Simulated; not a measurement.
# Single-point calculation of InP$_{3}$ (charge −0.25)

- system: InP$_{3}$ (R-3m, 8 atoms in the cell, total charge −0.25)
- method: DFT PBEsol, scalar-relativistic, plane waves, PAW, no spin polarisation

The structure derives from an entry of the Crystallography Open Database. Figures and captions count atoms from 1; the log counts them from 0 in places.

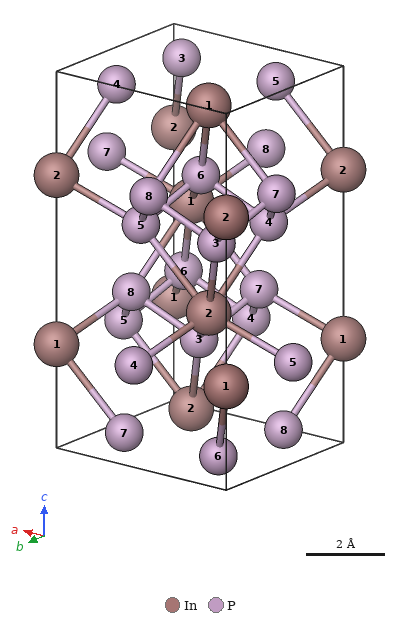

Fig. 1: The input geometry (ball-and-stick view of the cell 3 times as large as that of the calculation, set on its symmetry axes, seen at an oblique angle; atoms are numbered from 1 in the order of the input). Near neighbours in the crystal (not all of them lie inside the picture): In has 6 P at 2.64 to 2.90 Å; P has 2 In at 2.64 to 2.90 Å and 2 P at 2.20 Å.

**The input**
```yaml
crystal:
  lattice:
    - [3.7245, 2.1503410776, 3.295]
    - [-3.7245, 2.1503410776, 3.295]
    - [0.0, -4.3006821552, 3.295]
  atoms:
    - { symbol: In, position: [0.2755, 0.2755, 0.2755] }
    - { symbol: In, position: [0.7245, 0.7245, 0.7245] }
    - { symbol: P, position: [0.7963, 0.2414, 0.7963] }
    - { symbol: P, position: [0.7963, 0.7963, 0.2414] }
    - { symbol: P, position: [0.2414, 0.7963, 0.7963] }
    - { symbol: P, position: [0.2037, 0.7586, 0.2037] }
    - { symbol: P, position: [0.7586, 0.2037, 0.2037] }
    - { symbol: P, position: [0.2037, 0.2037, 0.7586] }
total_charge: -0.25
basis:
  ecutwfc: 500
  fft_grid_basis: typed
kpoints:
  mp_grid: { grid: [6, 6, 6] }
hamiltonian:
  xc: pbesol
scf:
  occupations: { method: gaussian, width: 0.05 }
output:
  forces: true
  stress: true
  eigenvalues: true
  bader: true
  write_density: true
  volumetric_format: npy
```

Command:
```bash
dft run input.yaml --threads 2 --pin off --max-ram 5120MiB --backend cpu --events-out ev --progress --plain --runs-dir out
```

**Log**
```
Engine: dft, aarch64-unknown-linux-gnu
Pseudopotentials: kind: paw
Pseudopotential: In, paw, valence charge 13, recommended cutoff 420 eV (normal), In.paw
Pseudopotential: P, paw, valence charge 5, recommended cutoff 420 eV (normal), P.paw
Functional definition: PBEsol
  exchange = pbesol_x
  correlation = pbesol_c
Crystal: 8 atoms, lattice volume = 158.337 Å³
Basis set: ecut = 500 eV, 4009 PW (Γ), exchange–correlation on 80×80×80 points (8 copies of the dense FFT grid, shifted against one another)
Bands: 37, of which v1, the nominal top of the filled ones, is band 28 counted from 1 (27 counted from 0)
Symmetry: 12 space group operations
Space group: R-3m (ITA 166), of the structure as read, at distance tolerance 5.4e-5 Å
k-points: 32 of 216
Non-local potential: In, projectors of the file, l = 0: 2, l = 1: 2, l = 2: 2, l = 3: 2
Non-local potential: P, projectors of the file, l = 0: 2, l = 1: 2, l = 2: 2
PAW form: soft (Blöchl's): semilocal exchange-correlation on the pseudo side does not see the compensation charge
PAW frozen core: In, regenerated for the run's functional, and the local potential with it (the file was generated under x = pbe(κ = 0.804, μ = 0.2195149727645171), c = pbe(β = 0.06672455060314922))
PAW frozen core: P, regenerated for the run's functional, and the local potential with it (the file was generated under x = pbe(κ = 0.804, μ = 0.2195149727645171), c = pbe(β = 0.06672455060314922))
PAW one-centre angular grid: In, 590 points (default); XC on 64 Gauss nodes
PAW one-centre angular grid: P, 110 points (default); XC on 64 Gauss nodes
Initial density: superposition of atomic densities (neutral atoms scaled as one to the charged cell's electrons: chi_scale 0, normalization atom), corrected by the library's trained network
Initial wavefunctions: pseudopotential atomic-orbital guess
Functional: x = pbesol(κ = 0.804, μ = 0.12345679012345678), c = pbesol(β = 0.046)
SCF iter   1: F=—  HF=-15489.768250 eV  |F-HF|=—  |Δ(HF+E_count)|=         —  Δρ=9.39e-3  dr2=1.16e-1  ethr=1.77e-3  ⟨swp⟩=10.2  Hψ=6800  notcnv=0  defer=1
preconditioner: auto → Kerker (q_TF=auto, 2.296 Å⁻¹)  [metal: Δε(μ)=0.050 eV  Ē_g=11.660 eV  σ=0.050 eV  W_gap=0.46  n_scr=26 (ndim 8)  ℏωp=22.1 eV  f_vac=0.000  D(μ)=0.90/eV (n_scr^D=0)]
SCF iter   2: F=—  HF=-15489.729890 eV  |F-HF|=—  |Δ(HF+E_count)|=   3.84e-2  Δρ=3.76e-3  dr2=2.42e-2  ethr=2.07e-4  ⟨swp⟩=2.0  Hψ=2528  notcnv=0  defer=76
SCF iter   3: F=—  HF=-15489.721537 eV  |F-HF|=—  |Δ(HF+E_count)|=   8.35e-3  Δρ=9.47e-4  dr2=2.18e-3  ethr=4.30e-5  ⟨swp⟩=2.0  Hψ=1757  notcnv=0  defer=76
SCF iter   4: F=—  HF=-15489.721214 eV  |F-HF|=—  |Δ(HF+E_count)|=   3.23e-4  Δρ=2.52e-4  dr2=1.47e-4  ethr=3.87e-6  ⟨swp⟩=2.5  Hψ=2059  notcnv=0  defer=76
SCF iter   5: F=—  HF=-15489.721234 eV  |F-HF|=—  |Δ(HF+E_count)|=   1.99e-5  Δρ=5.44e-5  dr2=9.32e-6  ethr=2.61e-7  ⟨swp⟩=2.4  Hψ=1642  notcnv=0  defer=76
SCF iter   6: F=—  HF=-15489.721229 eV  |F-HF|=—  |Δ(HF+E_count)|=   4.42e-6  Δρ=1.68e-5  dr2=9.44e-7  ethr=1.66e-8  ⟨swp⟩=2.5  Hψ=1859  notcnv=0  defer=76
SCF iter   7: F=—  HF=-15489.721229 eV  |F-HF|=—  |Δ(HF+E_count)|=   9.42e-8  Δρ=5.35e-6  dr2=1.05e-7  ethr=1.78e-10  ⟨swp⟩=13.1  Hψ=6593  notcnv=0
SCF iter   8: F=-15489.721229 eV  HF=-15489.721229 eV  |F-HF|=2.31e-10  |Δ(HF+E_count)|=   3.78e-9  Δρ=1.55e-6  dr2=6.25e-9  ethr=1.78e-10  ⟨swp⟩=5.0  Hψ=3705  notcnv=0
SCF 1 converged in 8 iterations: F = -15489.721229 eV  dr2 = 6.25e-9
  greatest PAW one-centre occupation: 0.983 electrons in one spin orbital (limit 2), on the In atom at site 1 (counted from 0), in its partial waves of l = 2
SCF converged after 8 iterations
Free energy (F): -15489.721229 eV
Harris-Foulkes:  -15489.721229 eV  (|F-HF|=2.31e-10)
Internal energy: -15489.720107 eV  (E = F + TS)
E sigma→0 (E₀):  -15489.720668 eV
Entropy (-TS):   -0.001122 eV (-0.140 meV/atom)
Fermi energy:    8.859311 eV
--- Per-component energies (eV) ---
  E_band       = -15.128021
  E_kinetic    = 912.220988
  E_local      = -2851.671826  (includes V_loc(G=0)·N_el)
  E_nonlocal   = 942.615128
  E_hartree    = 1101.120457
  E_xc         = -795.890425
  E_vxc        = -567.832949  (∫ρ·V_xc dr)
  E_paw        = -11493.775821  (= ΣΔE_a)
  E_vpaw       = -652.701540  (= ΣTr[D̂ρ^β])
  E_aug_tail   = 0.000017  (compensation charges beyond the density's cutoff)
  E_ewald      = -3305.087006
  E_core_change = 0.748381  (= ΣΔE_core)
  E_smearing   = -0.001122  (= −TS)
  E_closure    = 0.000000  (closes the sum)
  E_deformation_potential = -3.614904  (in the stress; not in F)
  Σ components = -15489.721229   (vs F -15489.721229, Δ=0.00e0)
--- Forces (eV/Å), atoms counted from 1 ---
  atom   1  In     0.00000000    -0.00000000    -0.08583752
  atom   2  In     0.00000000     0.00000000     0.08583752
  atom   3  P     -0.10981489     0.06340166    -0.14042919
  atom   4  P     -0.00000000    -0.12680331    -0.14042919
  atom   5  P      0.10981489     0.06340166    -0.14042919
  atom   6  P      0.10981489    -0.06340166     0.14042919
  atom   7  P     -0.10981489    -0.06340166     0.14042919
  atom   8  P     -0.00000000     0.12680331     0.14042919
  max |Σ_I F_I| component: 2.78e-17 eV/Å
--- Stress (GPa, compression-positive) ---
       -0.258245       0.000000       0.000000
        0.000000      -0.258245       0.000000
        0.000000       0.000000      -0.360978
  P = ⅓ Tr σ = -0.2925 GPa (-2.925 kbar)
--- Band table (eV; the first three rows and the last of 32) ---
  k-point 0: bands = ["-6.0688", "-6.0688", "-5.9307", "-5.9307", "-5.9052", "-5.8504", "-5.8323", "-5.8165", "-5.8165", "-5.7930", "-5.7930", "-3.1064", "-3.1064", "0.0801", "0.0801", "0.5530", "1.6098", "3.2891", "3.2891", "3.9475", "4.9127", "4.9127", "5.1854", "6.1478", "6.1478", "6.3082", "7.6407", "7.6407", "8.1255", "8.2222", "10.2730", "10.6039", "10.6039", "11.9519", "12.9518", "12.9518", "14.6127"]
  k-point 1: bands = ["-6.0924", "-6.0588", "-5.9366", "-5.9281", "-5.8701", "-5.8507", "-5.8161", "-5.8153", "-5.8036", "-5.7957", "-5.7289", "-3.3202", "-3.0760", "-0.1858", "-0.0172", "0.7563", "1.9441", "3.0865", "3.3833", "4.0200", "4.7182", "5.0042", "5.3786", "5.6244", "6.0317", "6.6179", "7.2463", "7.4580", "8.1187", "9.4050", "10.5498", "10.8856", "11.0747", "12.1402", "12.3718", "13.1887", "13.8629"]
  k-point 2: bands = ["-6.1056", "-6.0347", "-5.9526", "-5.9248", "-5.8625", "-5.8506", "-5.8140", "-5.8121", "-5.8027", "-5.8022", "-5.4556", "-3.7965", "-3.0097", "-0.3474", "-0.2248", "0.7982", "2.5442", "3.0593", "3.6783", "3.8173", "4.2537", "4.7839", "5.6742", "5.7487", "5.8284", "6.6169", "7.0706", "7.1326", "9.1069", "10.2400", "10.8612", "11.5544", "11.7038", "11.7120", "12.6313", "12.8262", "13.8254"]
  k-point 31: bands = ["-6.0163", "-5.9240", "-5.9240", "-5.9026", "-5.9026", "-5.8417", "-5.8385", "-5.8385", "-5.8097", "-5.8097", "-4.7539", "-3.5341", "-3.5341", "-1.1988", "-1.1988", "-0.0111", "1.0736", "1.2581", "4.9237", "5.4623", "5.4623", "6.5661", "6.5661", "7.3105", "8.3746", "8.3746", "8.5670", "8.5670", "9.8865", "10.0169", "10.0169", "10.2870", "10.2870", "10.3892", "10.5854", "11.3304", "11.8764"]
--- Bader charges: 8 sites ---
  site symbol  charge [e]  shift [e]
     0     In      0.8120     0.0014
     1     In      0.8120     0.0014
     2      P     -0.3123     0.0005
     3      P     -0.3123     0.0005
     4      P     -0.3123     0.0005
     5      P     -0.3123     0.0005
     6      P     -0.3123     0.0005
     7      P     -0.3123     0.0005
  estimated error of the sums over rays = 5.0e-4 e
```

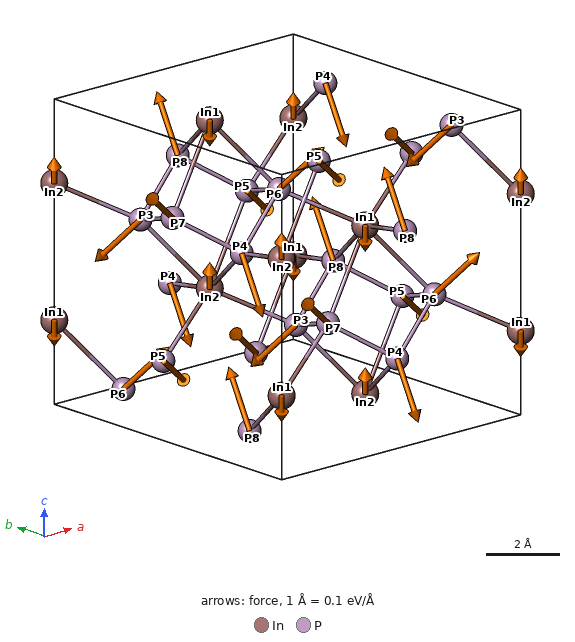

Fig. 2: Forces on the atoms as orange arrows (ball-and-stick view of the cell 3 times as large as that of the calculation, set on its symmetry axes, seen at an oblique angle; atoms are numbered from 1 in the order of the input). The largest act on all 6 P atoms (0.19 eV/Å); In1, In2 (0.09 eV/Å). The geometry is not a stationary point of this energy.

**Results in brief**

```json
{"quantity": "outcome", "value": "converged"}
{"quantity": "space group (tolerance 0.01 Å)", "value": "R-3m (166)"}
{"quantity": "electrons treated", "value": "56.250"}
{"quantity": "free energy", "value": "−15489.7212 eV"}
{"quantity": "Fermi energy", "value": "8.859 eV"}
{"quantity": "gap on the k-point mesh", "value": "none (metallic)"}
{"quantity": "pressure", "value": "−0.29 GPa"}
{"quantity": "largest force (length of the vector)", "value": "0.189 eV/Å"}
{"quantity": "hardware", "value": "2 threads of Arm Neoverse V2, 240 GiB of memory available, shared host"}
{"quantity": "wall time", "value": "43 s (CPU time 85 s)"}
{"quantity": "peak memory", "value": "0.59 GiB"}
```
